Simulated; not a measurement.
**ZrH₂ (singlet): one geometry, many settings at a displaced geometry (v2)**

What do other methods and options give for ZrH₂ (singlet) at this geometry, and how long do they take?

Method: the settings change from run to run; program: unnamed code, Gaussian basis.

20 further runs of the same task are left out: 6 for a known fault of the program, 6 that didn't finish, 8 set aside as unsound or not needed. Runs told in other sessions of the task aren't counted.

### Step 1. The system

The geometry is a PBE0/def2-TZVP stationary point (not a proven minimum) with its atoms shifted at random (size 0.100 Å). No spin-orbit coupling is included. Elements past krypton take def2 core potentials.

3 atoms, charge 0, spin multiplicity 1.

Atoms are counted from 1 here; the program's logs count them from 0.

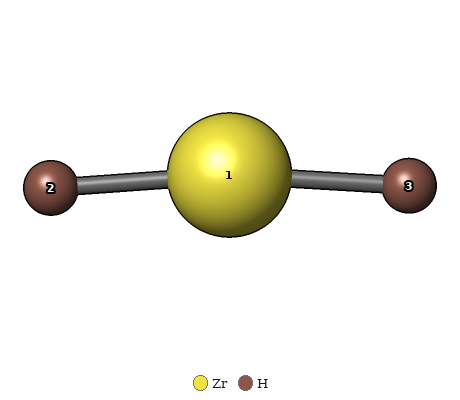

The structure; zirconium yellow, hydrogen brown; atoms are numbered from 1 in the order of the file.

Geometry (Å):

```
Zr    0.0844    0.0052   -0.0050
H    -0.0805    0.0136   -1.9222
H    -0.0039   -0.0188    1.9272
```

### Step 2. BCCD on RHF/def2-TZVP

File in.yaml:

```yaml
crystal:
  periodic: [false, false, false]
  atoms:
    - {symbol: Zr, position_ang: [0.084376, 0.005225, -0.005002]}
    - {symbol: H, position_ang: [-0.080498, 0.013599, -1.922209]}
    - {symbol: H, position_ang: [-0.003878, -0.018825, 1.927211]}
basis:
  gaussian: {orbitals: def2-TZVP}
magnetization: {spin_polarized: false}
correlation: {method: bccd, electrons: all}
scf: {omitted_lower_state_checks: [cluster_reference]}
```

Command:

```bash
$ dft run in.yaml --threads 1 --pin off --events-out ev --progress --plain --max-ram 2393MiB
```

Output:

```text
Functional definition: HF
  name "HF"
  cite "Fock, Z. Phys. 61, 126 (1930) doi:10.1007/BF01340294"
  parent pbe
  exchange = exact_x
  correlation = 0
these checks for a lower state are left out or cut short: cluster_reference
466 factors; integrals over basis functions are off by at most 1.2e-3 eV
mean field evaluation 1: about -1292.2114 eV, gradient 1.8e1 eV
mean field evaluation 2: about -1292.2151 eV, gradient 1.8e1 eV
mean field evaluation 4: about -1293.7781 eV, gradient 1.7e0 eV
mean field evaluation 8: about -1293.8093 eV, gradient 1.1e-1 eV
mean field evaluation 16: about -1291.1467 eV, gradient 9.9e0 eV
mean field evaluation 32: about -1293.4628 eV, gradient 4.8e-3 eV
mean field evaluation 64: about -1292.9346 eV, gradient 8.9e0 eV
mean field -1293.80940188 eV, -47.5466185436 hartree, gradient 1.7e-6 eV, S^2 0.000000; 12 other end points of the search recorded, 0 dependent functions left out; unrestricted orbitals would lower it
reference -1293.80940188 eV, -47.5466185436 hartree; 7, 7 occupied and 45, 45 virtual orbitals, 466 factors
second order -7.36675262 eV of doubles, -0.00000000 eV of singles
cycle   1  -7.71036659 eV  change   -3.4e-1 eV  update   7.8e-2
cycle   2  -7.96761002 eV  change   -2.6e-1 eV  update   4.0e-2
cycle   3  -8.01484197 eV  change   -4.7e-2 eV  update   2.5e-2
cycle   4  -8.02297294 eV  change   -8.1e-3 eV  update   1.5e-2
cycle   5  -8.03893992 eV  change   -1.6e-2 eV  update   6.8e-3
cycle   6  -8.04628743 eV  change   -7.3e-3 eV  update   2.9e-3
cycle   7  -8.04760003 eV  change   -1.3e-3 eV  update   1.1e-3
cycle   8  -8.04780487 eV  change   -2.0e-4 eV  update   4.7e-4
cycle   9  -8.04753236 eV  change    2.7e-4 eV  update   2.1e-4
cycle  10  -8.04758068 eV  change   -4.8e-5 eV  update   8.6e-5
cycle  11  -8.04757411 eV  change    6.6e-6 eV  update   3.9e-5
cycle  12  -8.04757550 eV  change   -1.4e-6 eV  update   1.7e-5
Total energy: -1301.85697738 eV, -47.8423614884 hartree
Checks for a lower state left out: cluster_reference
```

Run time: 1.1 s. Hardware: 1 thread of Arm Neoverse V2, shared host.

From the report: correlation -8.0476 eV; largest double amplitude 0.18.

### Step 3. HF/def2-SVP

File in.yaml:

```yaml
crystal:
  periodic: [false, false, false]
  atoms:
    - {symbol: Zr, position_ang: [0.084376, 0.005225, -0.005002]}
    - {symbol: H, position_ang: [-0.080498, 0.013599, -1.922209]}
    - {symbol: H, position_ang: [-0.003878, -0.018825, 1.927211]}
basis:
  gaussian: {orbitals: def2-SVP}
magnetization: {spin_polarized: true, initial_magnetization: 0}
hamiltonian: {xc: hf}
output: {forces: true, orbitals: {seedname: orbitals}}
```

Same command.

Output:

```text
Functional definition: HF
  name "HF"
  cite "Fock, Z. Phys. 61, 126 (1930) doi:10.1007/BF01340294"
  parent pbe
  exchange = exact_x
  correlation = 0
436 factors; integrals over basis functions are off by at most 1.2e-3 eV
mean field evaluation 1: about -1291.7986 eV, gradient 1.2e1 eV
mean field evaluation 2: about -1291.8007 eV, gradient 1.2e1 eV
mean field evaluation 4: about -1293.4278 eV, gradient 1.1e0 eV
mean field evaluation 8: about -1293.4567 eV, gradient 1.8e-4 eV
mean field evaluation 16: about -1293.4908 eV, gradient 4.4e-1 eV
mean field evaluation 32: about -1294.4387 eV, gradient 4.1e-4 eV
mean field evaluation 64: about -1294.4414 eV, gradient 7.2e-2 eV
mean field evaluation 96: about -1294.4387 eV, gradient 3.2e-5 eV
mean field evaluation 128: about -1294.4358 eV, gradient 4.3e-1 eV
mean field evaluation 160: about -1294.4441 eV, gradient 6.4e-2 eV
mean field evaluation 192: about -1294.4387 eV, gradient 4.2e-3 eV
mean field evaluation 224: about -1294.4078 eV, gradient 3.2e-1 eV
mean field evaluation 256: about -1293.8763 eV, gradient 1.1e0 eV
mean field evaluation 288: about -1293.8592 eV, gradient 4.9e-1 eV
mean field evaluation 320: about -1294.4453 eV, gradient 4.4e-2 eV
mean field evaluation 352: about -1294.0136 eV, gradient 3.9e-1 eV
mean field evaluation 384: about -1293.2904 eV, gradient 3.6e0 eV
mean field evaluation 416: about -1293.5260 eV, gradient 1.4e0 eV
mean field evaluation 448: about -1293.4567 eV, gradient 4.3e-4 eV
mean field -1294.43867941 eV, -47.5697440663 hartree, gradient 5.4e-12 eV, S^2 0.998976; 10 other end points of the search recorded, 0 dependent functions left out
the calculation of the forces begins
reference -1294.43867941 eV, -47.5697440663 hartree; 7, 7 occupied and 34, 34 virtual orbitals, 436 factors
Total energy: -1294.43867941 eV, -47.5697440663 hartree
Atom 0 at     0.084376     0.005225    -0.005002 Å, force     0.284658     0.016672     0.082294 eV/Å
Atom 1 at    -0.080498     0.013599    -1.922209 Å, force    -0.155281    -0.004435    -0.528048 eV/Å
Atom 2 at    -0.003878    -0.018825     1.927211 Å, force    -0.129377    -0.012237     0.445755 eV/Å
Dipole moment:     0.113691     0.007074    -0.010183 e Å
```

It took 3 s on 1 thread of Arm Neoverse V2, shared host.

From the report: ⟨S²⟩ of the determinant 0.999 (pure singlet: 0.00). The determinant of HF (⟨S²⟩ 1.00) is far from a pure spin state, so its energy mixes those of several spin states; that is harmless only where they are near-degenerate.

### Step 4. BCCD/def2-mTZVP

File in.yaml:

```yaml
crystal:
  periodic: [false, false, false]
  atoms:
    - {symbol: Zr, position_ang: [0.084376, 0.005225, -0.005002]}
    - {symbol: H, position_ang: [-0.080498, 0.013599, -1.922209]}
    - {symbol: H, position_ang: [-0.003878, -0.018825, 1.927211]}
basis:
  gaussian: {orbitals: def2-mTZVP}
magnetization: {spin_polarized: false}
hamiltonian: {xc: {name: r2SCAN}}
correlation: {method: bccd, electrons: outside_noble_gas, diis_vectors: 1}
```

Same command.

Output:

```text
Functional definition: r2SCAN
  name "r2SCAN"
  cite "Furness, Kaplan, Ning, Perdew & Sun, J. Phys. Chem. Lett. 11, 8208 (2020) doi:10.1021/acs.jpclett.0c02405"
  cite "Furness, Kaplan, Ning, Perdew & Sun, J. Phys. Chem. Lett. 11, 9248 (2020) doi:10.1021/acs.jpclett.0c03077"
  parent r2scan
  parameter k0 = 0.174
  parameter k1 = 0.065
  parameter a1 = 4.9479
  exchange = r2scan_x(k0 = k0, k1 = k1, a1 = a1)
  correlation = r2scan_c
463 factors; integrals over basis functions are off by at most 2.2e-4 eV
mean field evaluation 1: about -1304.6582 eV, gradient 1.8e1 eV
mean field evaluation 2: about -1304.6559 eV, gradient 1.8e1 eV
mean field evaluation 4: about -1307.4183 eV, gradient 5.6e0 eV
mean field evaluation 8: about -1307.6690 eV, gradient 1.9e0 eV
mean field evaluation 16: about -1307.6780 eV, gradient 1.7e-1 eV
mean field evaluation 32: about -1307.6783 eV, gradient 7.7e-6 eV
mean field evaluation 64: about -1306.8091 eV, gradient 1.3e1 eV
mean field evaluation 96: about -1285.8565 eV, gradient 5.3e1 eV
mean field evaluation 128: about -1307.2422 eV, gradient 7.1e-1 eV
mean field evaluation 160: about -1294.7736 eV, gradient 6.1e0 eV
mean field -1307.67830290 eV, -48.0562912554 hartree, gradient 6.7e-6 eV, S^2 0.000000; 11 other end points of the search recorded, 0 dependent functions left out; unrestricted orbitals would lower it
mean field evaluation 192: about -1294.4168 eV, gradient 1.9e0 eV
unrestricted determinant -1294.51206427 eV, -47.5724409102 hartree, S^2 0.9960
4 core orbitals not correlated: weight in the atoms' cores, before any rotation towards them, 0.999 or more for the frozen orbitals, at most 0.000 for the correlated occupied ones
reference -1293.34218698 eV, -47.5294487127 hartree; 3, 3 occupied and 32, 32 virtual orbitals, 463 factors
second order -1.59358513 eV of doubles, -0.14061956 eV of singles
cycle   1  -2.09868791 eV  change   -3.7e-1 eV  update   8.0e-2
cycle   2  -2.34226664 eV  change   -2.4e-1 eV  update   4.9e-2
cycle   3  -2.41065199 eV  change   -6.8e-2 eV  update   3.3e-2
cycle   4  -2.49738666 eV  change   -8.7e-2 eV  update   2.7e-2
cycle   5  -2.54654755 eV  change   -4.9e-2 eV  update   1.7e-2
cycle   6  -2.56994317 eV  change   -2.3e-2 eV  update   1.1e-2
cycle   7  -2.57792387 eV  change   -8.0e-3 eV  update   6.5e-3
cycle   8  -2.58166697 eV  change   -3.7e-3 eV  update   4.5e-3
cycle   9  -2.58295754 eV  change   -1.3e-3 eV  update   3.2e-3
cycle  10  -2.58297685 eV  change   -1.9e-5 eV  update   2.4e-3
cycle  11  -2.58202349 eV  change    9.5e-4 eV  update   1.9e-3
cycle  12  -2.58049576 eV  change    1.5e-3 eV  update   1.6e-3
cycle  13  -2.57852197 eV  change    2.0e-3 eV  update   1.3e-3
cycle  14  -2.57630318 eV  change    2.2e-3 eV  update   1.1e-3
cycle  15  -2.57420446 eV  change    2.1e-3 eV  update   8.7e-4
cycle  16  -2.57264901 eV  change    1.6e-3 eV  update   6.5e-4
cycle  17  -2.57179873 eV  change    8.5e-4 eV  update   4.7e-4
cycle  18  -2.57150864 eV  change    2.9e-4 eV  update   3.5e-4
cycle  19  -2.57151246 eV  change   -3.8e-6 eV  update   2.7e-4
cycle  20  -2.57166253 eV  change   -1.5e-4 eV  update   2.2e-4
cycle  21  -2.57188456 eV  change   -2.2e-4 eV  update   1.9e-4
cycle  22  -2.57215724 eV  change   -2.7e-4 eV  update   1.6e-4
cycle  23  -2.57245020 eV  change   -2.9e-4 eV  update   1.3e-4
cycle  24  -2.57270500 eV  change   -2.5e-4 eV  update   1.0e-4
cycle  25  -2.57288383 eV  change   -1.8e-4 eV  update   7.8e-5
cycle  26  -2.57296176 eV  change   -7.8e-5 eV  update   5.7e-5
cycle  27  -2.57298668 eV  change   -2.5e-5 eV  update   4.4e-5
cycle  28  -2.57298026 eV  change    6.4e-6 eV  update   3.4e-5
cycle  29  -2.57295858 eV  change    2.2e-5 eV  update   2.9e-5
cycle  30  -2.57293010 eV  change    2.8e-5 eV  update   2.4e-5
cycle  31  -2.57289341 eV  change    3.7e-5 eV  update   2.1e-5
cycle  32  -2.57286100 eV  change    3.2e-5 eV  update   1.7e-5
cycle  33  -2.57282951 eV  change    3.1e-5 eV  update   1.3e-5
cycle  34  -2.57281241 eV  change    1.7e-5 eV  update   9.8e-6
cycle  35  -2.57280254 eV  change    9.9e-6 eV  update   7.5e-6
cycle  36  -2.57279929 eV  change    3.2e-6 eV  update   5.8e-6
cycle  37  -2.57279911 eV  change    1.8e-7 eV  update   4.7e-6
cycle  38  -2.57280083 eV  change   -1.7e-6 eV  update   3.9e-6
cycle  39  -2.57280346 eV  change   -2.6e-6 eV  update   3.3e-6
cycle  40  -2.57280699 eV  change   -3.5e-6 eV  update   2.9e-6
cycle  41  -2.57281128 eV  change   -4.3e-6 eV  update   2.4e-6
cycle  42  -2.57281418 eV  change   -2.9e-6 eV  update   1.8e-6
cycle  43  -2.57281593 eV  change   -1.8e-6 eV  update   1.4e-6
Total energy: -1295.91500291 eV, -47.6239979542 hartree
```

Wall time 14 s (1 thread of Arm Neoverse V2, shared host).

From the report: correlation -2.5728 eV; largest double amplitude 0.31.

### Step 5. HF/def2-SVPD

File in.yaml:

```yaml
crystal:
  periodic: [false, false, false]
  atoms:
    - {symbol: Zr, position_ang: [0.084376, 0.005225, -0.005002]}
    - {symbol: H, position_ang: [-0.080498, 0.013599, -1.922209]}
    - {symbol: H, position_ang: [-0.003878, -0.018825, 1.927211]}
basis:
  gaussian: {orbitals: def2-SVPD}
magnetization: {spin_polarized: true, initial_magnetization: 0}
hamiltonian: {xc: hf}
scf: {lower_state_search: full}
output: {orbitals: {seedname: orbitals}}
```

Launched as before.

Output:

```text
Functional definition: HF
  name "HF"
  cite "Fock, Z. Phys. 61, 126 (1930) doi:10.1007/BF01340294"
  parent pbe
  exchange = exact_x
  correlation = 0
561 factors; their error is unknown
mean field evaluation 1: about -1291.6928 eV, gradient 1.2e1 eV
mean field evaluation 2: about -1293.2470 eV, gradient 4.4e0 eV
mean field evaluation 4: about -1293.3927 eV, gradient 3.4e-1 eV
mean field evaluation 8: about -1293.4834 eV, gradient 1.2e-3 eV
mean field evaluation 16: about -1294.3073 eV, gradient 1.8e0 eV
mean field evaluation 32: about -1294.4652 eV, gradient 1.2e-1 eV
mean field evaluation 64: about -1294.4655 eV, gradient 6.5e-5 eV
mean field evaluation 96: about -1294.4655 eV, gradient 2.5e-5 eV
mean field evaluation 128: about -1294.2154 eV, gradient 7.2e-1 eV
mean field evaluation 160: about -1293.9085 eV, gradient 4.0e-1 eV
mean field evaluation 192: about -1293.6201 eV, gradient 2.5e0 eV
mean field evaluation 224: about -1294.1715 eV, gradient 4.5e0 eV
mean field evaluation 256: about -1294.4655 eV, gradient 4.6e-3 eV
mean field evaluation 288: about -1294.0452 eV, gradient 4.0e-1 eV
mean field evaluation 320: about -1293.8454 eV, gradient 8.4e-1 eV
mean field evaluation 352: about -1294.0426 eV, gradient 4.6e-2 eV
mean field evaluation 384: about -1293.4834 eV, gradient 3.6e-5 eV
mean field evaluation 416: about -1289.1369 eV, gradient 7.0e0 eV
mean field evaluation 448: about -1294.0114 eV, gradient 2.7e0 eV
mean field -1294.46551328 eV, -47.5707301929 hartree, gradient 1.9e-6 eV, S^2 0.998941; 14 other end points of the search recorded, 0 dependent functions left out
reference -1294.46551328 eV, -47.5707301929 hartree; 7, 7 occupied and 43, 43 virtual orbitals, 561 factors
Total energy: -1294.46551328 eV, -47.5707301929 hartree
```

Wall time 4 s (1 thread of Arm Neoverse V2, shared host).

From the report: ⟨S²⟩ of the determinant 0.999 (pure singlet: 0.00). The determinant of HF (⟨S²⟩ 1.00) is far from a pure spin state, so its energy mixes those of several spin states; that is harmless only where they are near-degenerate.

[end of part 1 of 2]
